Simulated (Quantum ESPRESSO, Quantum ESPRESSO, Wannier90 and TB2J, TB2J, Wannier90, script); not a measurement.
## CrI2: do exchange couplings predict the energies of magnetic orders?

How well do couplings taken about one state of CrI2 predict the energy of another order?

Calculated with Quantum ESPRESSO, Wannier90 and TB2J; PBE with U = 3.5 eV on Cr, plane waves, collinear spins.

**1. Set-up**

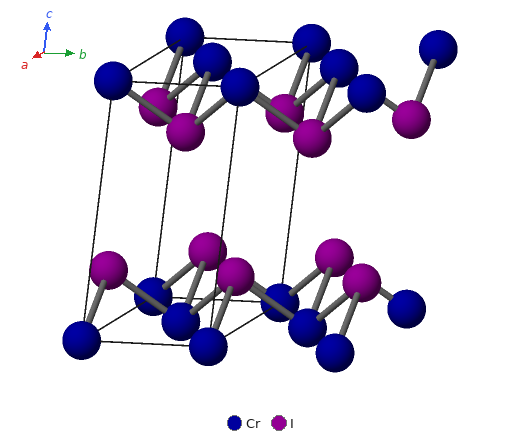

The starting structure, seen slightly off an axis (chromium blue, iodine purple). 1×2×1 cells are drawn. This picture shows the conventional cell, with its axes. Some periodic images of atoms are drawn too.

The cell is taken from the Materials Project. The cell comes from a database of computed structures and need not be a phase that has been made.

**2. Self-consistent run**

Isotropic couplings come from the two spin channels of a collinear state, so this run has no spin–orbit coupling. It also sets the energy scale for the windows.

Starting order: parallel moments.

Input file scf.in:

```
&control
  calculation = 'scf', prefix = 'w', outdir = './tmp', pseudo_dir = './pseudo'
/
&system
  ibrav = 0, nat = 3, ntyp = 2
  ecutwfc = 71
  occupations = 'smearing', smearing = 'fd', degauss = 0.003675
  nbnd = 21
  nspin = 2
  starting_magnetization(1) = 0.321
/
&electrons
  conv_thr = 1e-09, mixing_beta = 0.4, mixing_mode = 'plain', electron_maxstep = 100
/
CELL_PARAMETERS angstrom
 3.93545200 -1.97348300 0.00000000
 3.93545200 1.97348300 0.00000000
 -3.47249500 0.00000000 7.31389600
ATOMIC_SPECIES
 Cr 1.0 Cr.upf
 I 1.0 I.upf
ATOMIC_POSITIONS crystal
 Cr 0.00000000 0.00000000 0.00000000
 I 0.27636300 0.27636300 0.77673800
 I 0.72363700 0.72363700 0.22326200
K_POINTS automatic
 5 5 3 0 0 0
HUBBARD ortho-atomic
 U Cr-3d 3.5
```

The run is started by

```bash
$ OMP_NUM_THREADS=1 mpirun -n 4 pw.x -nk 4 -in scf.in > scf.out
```

Numbers of over 12 decimals in the logs are rounded to 6 here.

What it wrote:

```text
[excerpt: banner, timings and solver notes left out]
Program PWSCF v.7.5 starts
     bravais-lattice index     =            0
     lattice parameter (alat)  =       8.3196  a.u.
     unit-cell volume          =     766.6610 (a.u.)^3
     number of atoms/cell      =            3
     number of atomic types    =            2
     number of electrons       =        28.00
     number of Kohn-Sham states=           21
     kinetic-energy cutoff     =      71.0000  Ry
     charge density cutoff     =     284.0000  Ry
     scf convergence threshold =      1.0E-09
     mixing beta               =       0.4000
     number of iterations used =            8  plain     mixing
     Exchange-correlation= PBE
                           (   1   4   3   4   0   0   0)
     Hubbard projectors: ortho-atomic
     Hubbard parameters of DFT+U (Dudarev formulation) in eV:
     U(Cr-3d) =  3.5000
     Internal variables: lda_plus_u =T, lda_plus_u_kind = 0
     Internal variables: orbital_resolved =F, hub_pot_fix =F, apply_U = F
     celldm(1)=   8.319608  celldm(2)=   0.000000  celldm(3)=   0.000000
     celldm(4)=   0.000000  celldm(5)=   0.000000  celldm(6)=   0.000000
     crystal axes: (cart. coord. in units of alat)
               a(1) = (   0.893904  -0.448259   0.000000 )
               a(2) = (   0.893904   0.448259   0.000000 )
               a(3) = (  -0.788747   0.000000   1.661288 )
     reciprocal axes: (cart. coord. in units 2 pi/alat)
               b(1) = (  0.559344 -1.115426  0.265566 )
               b(2) = (  0.559344  1.115426  0.265566 )
               b(3) = ( -0.000000  0.000000  0.601943 )
     PseudoPot. # 1 for Cr read from file:
     ./pseudo/Cr.upf
     Pseudo is Norm-conserving + core correction, Zval = 14.0
     Generated using ONCVPSP code by D. R. Hamann
     PseudoPot. # 2 for I  read from file:
     ./pseudo/I.upf
     Pseudo is Norm-conserving + core correction, Zval =  7.0
     Generated using ONCVPSP code by D. R. Hamann
     atomic species   valence    mass     pseudopotential
     Cr               14.00     1.00000     Cr( 1.00)
     I                 7.00     1.00000     I ( 1.00)
     Starting magnetic structure
     atomic species   magnetization
     Cr              0.321
     I               0.000
      4 Sym. Ops., with inversion, found
[... cut ...]
     1.8454   2.1848   2.3230   2.3703   7.2077   7.9647   8.4583   8.5262
     8.8155   9.0789   9.2744  10.4164  11.2966
          k = 0.4475 0.0000 0.4131 (  7740 PWs)   bands (ev):
   -64.4424 -36.1406 -36.1330 -35.1722  -8.5619  -8.3453  -0.0196   0.5669
     1.8375   2.1589   2.2116   2.3423   7.1913   7.9512   8.5007   8.8047
     8.8161   9.0372   9.5580  10.3803  11.3763
          k = 0.4475 0.0000 0.0118 (  7736 PWs)   bands (ev):
   -64.4424 -36.1406 -36.1329 -35.1722  -8.5774  -8.3296   0.1290   0.5904
     1.4954   2.1656   2.1808   2.3952   7.2710   7.8977   8.7112   8.8164
     8.9647   9.5199   9.7734  10.0914  11.0115
          k = 0.0000-0.8923-0.0000 (  7744 PWs)   bands (ev):
   -64.4427 -36.1426 -36.1325 -35.1720  -8.3936  -8.2706   0.0893   0.5986
     1.1851   1.5632   2.1297   2.2177   7.7050   7.7910   8.5885   8.6248
     8.9016   9.3828   9.4840  10.3627  11.7660
          k = 0.0000-0.8923 0.2006 (  7734 PWs)   bands (ev):
   -64.4427 -36.1425 -36.1325 -35.1720  -8.4040  -8.2612   0.2205   0.6701
     1.1920   1.5475   1.9058   2.0579   7.5803   7.9504   8.6341   8.7082
     9.0078   9.6793   9.9050  11.0850  11.5026
     the Fermi energy is     4.2184 ev
!    total energy              =    -229.74990539 Ry
     estimated scf accuracy    <          4.2E-10 Ry
     smearing contrib. (-TS)   =      -0.00000014 Ry
     internal energy E=F+TS    =    -229.74990525 Ry
     The total energy is F=E-TS. E is the sum of the following terms:
     one-electron contribution =    -185.66247014 Ry
     hartree contribution      =      99.38747957 Ry
     xc contribution           =     -42.51783023 Ry
     ewald contribution        =    -101.02754725 Ry
     Hubbard energy            =       0.07046279 Ry
     total magnetization       =     4.00 Bohr mag/cell
     absolute magnetization    =     4.55 Bohr mag/cell
     convergence has been achieved in  12 iterations
     XML data file, charge density, pseudopotentials, collected wavefunctions
     Called by init_run:
     Called by electrons:
     Called by c_bands:
     Called by *egterg:
     Called by h_psi:
                                        0.00s GPU  (     604 calls)
     General routines
     Parallel routines
     Hubbard U routines
=------------------------------------------------------------------------------=
   JOB DONE.
=------------------------------------------------------------------------------=
=------------------------------------------------------------------------------=
   JOB DONE.
=------------------------------------------------------------------------------=
```

It took 50 s on 4 MPI ranks of Arm Neoverse V1, shared host.

Numbers from this step:

```
Fermi energy           : 4.218 eV
magnetization          : 4 μB
absolute magnetization : 4.55 μB
```

Spin moment in the sphere by atom:

| atom | spin moment in the sphere (μB) |
| --- | --- |
| Cr1 | 3.79 |
| I2 | -0.09 |
| I3 | -0.09 |

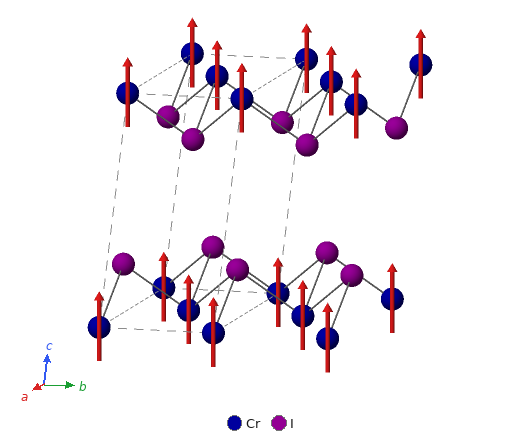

Spin moment in the sphere as arrows, the longest 3.79 μB. Up and down stand for the sign. Arrows give size and sign along the axis of quantisation, drawn up and down the page. 1×2×1 conventional cells are drawn. Some periodic images of atoms are drawn too.

The run ends ferromagnetic, in the typed pattern.

**3. Non-self-consistent run**

This interface needs every point of a uniform mesh, without symmetry, and many empty states for the outer window.

Input file nscf.in:

```
&control
  calculation = 'nscf', prefix = 'w', outdir = './tmp', pseudo_dir = './pseudo', verbosity = 'low'
/
&system
  ibrav = 0, nat = 3, ntyp = 2
  ecutwfc = 71
  occupations = 'smearing', smearing = 'fd', degauss = 0.003675
  nbnd = 27
  nspin = 2
  starting_magnetization(1) = 0.321
  nosym = .true., noinv = .true.
/
&electrons
  conv_thr = 1e-09, mixing_beta = 0.4, mixing_mode = 'plain', electron_maxstep = 100, diago_full_acc = .true.
/
CELL_PARAMETERS angstrom
 3.93545200 -1.97348300 0.00000000
 3.93545200 1.97348300 0.00000000
 -3.47249500 0.00000000 7.31389600
ATOMIC_SPECIES
 Cr 1.0 Cr.upf
 I 1.0 I.upf
ATOMIC_POSITIONS crystal
 Cr 0.00000000 0.00000000 0.00000000
 I 0.27636300 0.27636300 0.77673800
 I 0.72363700 0.72363700 0.22326200
K_POINTS crystal
27
 0.0000000000 0.0000000000 0.0000000000 0.03703704
 0.0000000000 0.0000000000 0.3333333333 0.03703704
 0.0000000000 0.0000000000 0.6666666667 0.03703704
 ... (the rest of the uniform mesh)
HUBBARD ortho-atomic
 U Cr-3d 3.5
```

The run is started by

```bash
$ OMP_NUM_THREADS=1 mpirun -n 4 pw.x -nk 4 -in nscf.in > nscf.out
```

What it wrote:

```text
[excerpt: banner, timings and solver notes left out]
[banner, memory and clock lines left out]
     bravais-lattice index     =            0
     lattice parameter (alat)  =       8.3196  a.u.
     unit-cell volume          =     766.6610 (a.u.)^3
     number of atoms/cell      =            3
     number of atomic types    =            2
     number of electrons       =        28.00
     number of Kohn-Sham states=           27
     kinetic-energy cutoff     =      71.0000  Ry
     charge density cutoff     =     284.0000  Ry
[...]
14.1309  14.5355  15.2356
          k = 0.7458-0.0000 0.7554 (  7739 PWs)   bands (ev):
   -64.4427 -36.1407 -36.1331 -35.1721  -8.6417  -8.3501   0.0753   0.7461
     1.8926   2.2100   2.2771   2.4239   7.2052   7.9772   8.5451   8.6813
     8.7435   8.9785   9.6937  10.4466  11.4693  12.0920  12.3581  12.3941
    14.4634  14.9396  15.3908
     the Fermi energy is     4.2825 ev
     (compare with:     4.2184 eV, computed in scf)
     XML data file, pseudopotentials, collected wavefunctions
                                        0.00s GPU  (     724 calls)
     Hubbard U routines
     Hubbard U routines
```

Wall time 54 s (4 MPI ranks); 3.6 min of CPU time.

**4. The interface to Wannier90, spin up**

Overlaps and projections are written for Wannier90; the same call with spin_component = 'down' serves the other channel.

Input file pw2wan.in:

```
&inputpp
  outdir = './tmp', prefix = 'w', seedname = 'w_up'
  write_mmn = .true., write_amn = .true., spin_component = 'up'
/
```

The run is started by

```bash
$ OMP_NUM_THREADS=1 mpirun -n 4 pw2wannier90.x -in pw2wan.in > pw2wannier90_up.out
```

What it wrote:

```text
[excerpt: banner, timings and solver notes left out]
[banner, memory and clock lines left out]
     Reading nscf_save data
     ./tmp/w.save/
     IMPORTANT: XC functional enforced from input :
     Exchange-correlation= PBE
                           (   1   4   3   4   0   0   0)
     Any further DFT definition will be discarded
     Please, verify this is what you really want
     Reading collected, re-writing distributed wavefunctions
      Spin CASE ( up )
  Wannier mode is: standalone
  -----------------
  *** Reading nnkp
  -----------------
[...]
[... cut ...]
    1.117633    0.000000    0.370899  1  2  1    1.000000
    1.117633    0.000000    0.370899  1  3  1    1.000000
  Reading data about k-point neighbours
  All neighbours are found
  Opening pp-files
  *** Compute  A projections
  Number of local k points =       54
  AMN calculated
  ---------------
  *** Compute  M
  ---------------
  Number of local k points =       54
  MMN calculated
  *** Orbital terms are not computed
  *** SHC terms are not computed
  ----------------
  *** Write bands
  ----------------
  *** Plot info is not printed
  *** Parity info is not printed
  ------------
  *** Stop pp
  ------------
     Internal routines:
     Internal routines:
```

It took 12 s on 4 MPI ranks; 48 s of CPU time.

**5. Wannier90, spin up**

The subspace is chosen for smoothness across the zone with the frozen states kept; with no localisation steps the functions are the projections of the trial orbitals on that subspace.

Input file w_up.win:

```
num_wann = 14
num_bands = 23
exclude_bands = 1-4
dis_win_max = 13.79
dis_froz_max = 6.22
dis_num_iter = 200
dis_conv_tol = 1e-7
dis_mix_ratio = 0.8
num_iter = 0
conv_tol = 1e-6
conv_window = 4
num_print_cycles = 50
guiding_centres = true
write_hr = true
write_xyz = true
begin projections
f=0.000000,0.000000,0.000000:s;d
f=0.276363,0.276363,0.776738:s;p
f=0.723637,0.723637,0.223262:s;p
end projections
begin unit_cell_cart
ang
 3.93545200 -1.97348300 0.00000000
 3.93545200 1.97348300 0.00000000
 -3.47249500 0.00000000 7.31389600
end unit_cell_cart
begin atoms_frac
Cr 0.00000000 0.00000000 0.00000000
I 0.27636300 0.27636300 0.77673800
I 0.72363700 0.72363700 0.22326200
end atoms_frac
mp_grid = 3 3 3
begin kpoints
 0.0000000000 0.0000000000 0.0000000000
 0.0000000000 0.0000000000 0.3333333333
 0.0000000000 0.0000000000 0.6666666667
 ... (the rest of the uniform mesh)
end kpoints
```

The run is started by

```bash
$ OMP_NUM_THREADS=1 mpirun -n 4 wannier90.x w_up > wannier90_up.out
```

What it wrote:

```text
[excerpt: banners, tables of k-points and intermediate centres left out]
                                    SYSTEM
                                    ------
                              Lattice Vectors (Ang)
                    a_1     3.935452  -1.973483   0.000000
                    a_2     3.935452   1.973483   0.000000
                    a_3    -3.472495   0.000000   7.313896
                   Unit Cell Volume:     113.60744  (Ang^3)
                        Reciprocal-Space Vectors (Ang^-1)
                    b_1     0.798280  -1.591903   0.379008
[...]
|    Tag                                                Ncalls              |
 |---------------------------------------------------------------------------|
 |kmesh: get                                        :         1              |
 |overlap: read                                     :         1              |
 |dis: main                                         :         1              |
 |wann: main                                        :         1              |
 |plot: main                                        :         1              |
 *---------------------------------------------------------------------------*
 All done: wannier90 exiting
```

This step gave:

```
gauge-invariant spread : 15.88 Å²
diagonal spread        : 0.01744 Å²
off-diagonal spread    : 5.693 Å²
total spread           : 21.59 Å²
```

Interpolated by postw90 (geninterp) along a path through the zone, the model misses the run's bands near the Fermi energy by 37 meV r.m.s. (130 meV at most).

**6. Wannier90, spin down**

w_dn.win is the same file as w_up.win; the overlaps are those of the other spin channel.

The run is started by

```bash
$ OMP_NUM_THREADS=1 mpirun -n 4 wannier90.x w_dn > wannier90_dn.out
```

What it wrote:

```text
[excerpt: banners, tables of k-points and intermediate centres left out]
                                    SYSTEM
                                    ------
                              Lattice Vectors (Ang)
                    a_1     3.935452  -1.973483   0.000000
                    a_2     3.935452   1.973483   0.000000
                    a_3    -3.472495   0.000000   7.313896
                   Unit Cell Volume:     113.60744  (Ang^3)
                        Reciprocal-Space Vectors (Ang^-1)
                    b_1     0.798280  -1.591903   0.379008
[...]
|    Tag                                                Ncalls              |
 |---------------------------------------------------------------------------|
 |kmesh: get                                        :         1              |
 |overlap: read                                     :         1              |
 |dis: main                                         :         1              |
 |wann: main                                        :         1              |
 |plot: main                                        :         1              |
 *---------------------------------------------------------------------------*
 All done: wannier90 exiting
```

Numbers from this step:

| Item | Value |
| --- | --- |
| gauge-invariant spread | 16.83 Å² |
| diagonal spread | 0.01588 Å² |
| off-diagonal spread | 5.724 Å² |
| total spread | 22.57 Å² |

Interpolated by postw90 (geninterp) along a path through the zone, the model misses the run's bands near the Fermi energy by 7.5 meV r.m.s. (38 meV at most).

**7. Couplings by TB2J, mesh 7×7×3**

TB2J builds Green's functions from the two spin models and rotates the on-site exchange splitting of each magnetic atom.

The run is started by

```bash
$ OMP_NUM_THREADS=1 wann2J.py --posfile POSCAR --efermi 4.2184 --kmesh 7 7 3 --elements Cr --prefix_up w_up --prefix_down w_dn --emin -14.4 --nz 60 --rcut 8 --np 1 --output_path TB2J_results > tb2j.out
```

What it wrote:

```text
TB2J version 0.9.22
Copyright (C) 2018-2026  TB2J group.
This software is distributed with the 2-Clause BSD License, without any warranty. For more details, see the LICENSE file delivered with this software.
Reading atomic structure from file ./POSCAR.
Reading Wannier90 hamiltonian: spin up.
Reading Wannier90 hamiltonian: spin down.
Starting to calculate exchange.
Using CPU for calculation.
starting to prepare eigenvalues and eigenvectors for 147 k-points...
Finished preparing eigenvalues and eigenvectors.
starting to prepare eigenvalues and eigenvectors for 147 k-points...
Finished preparing eigenvalues and eigenvectors.
A gap is found at -13.889800, set emin to it.
Green's function Calculation started.
All calculation finished. The results are in TB2J_results directory.
```

Hardware: 1 MPI rank.

The first shells (meV; mean, least and largest); the sums below use all pairs:

| pair | distance (Å) | pairs | mean | least | largest |
| --- | --- | --- | --- | --- | --- |
| Cr-Cr | 3.947 | 2 | 3.74 | 3.74 | 3.74 |
| Cr-Cr | 4.403 | 4 | 0.243 | 0.243 | 0.243 |
| Cr-Cr | 7.109 | 4 | 0.0217 | 0.0217 | 0.0217 |
| Cr-Cr | 7.590 | 4 | 0.044 | 0.044 | 0.044 |

[end of part 1 of 2]

[Logs and program files are shortened in this print: banners, set-up blocks, solver, clock and traceback lines can be left out without a mark of their own.]

[Logs are printed without paths, hosts, clocks, repeated set-up lines and the standing remarks that a program may print on its own settings, such as how far it seeks lower states.]

[Hosts, paths, dates, database ids (printed as entryN), source tags and the programs' standing remarks are cut or masked in the printed files.]

[Where a cell is said to come from a database of computed structures, the database is the Materials Project.]

[Lattice constants of own cells that a recipe calls measured were typed without a cited source.]
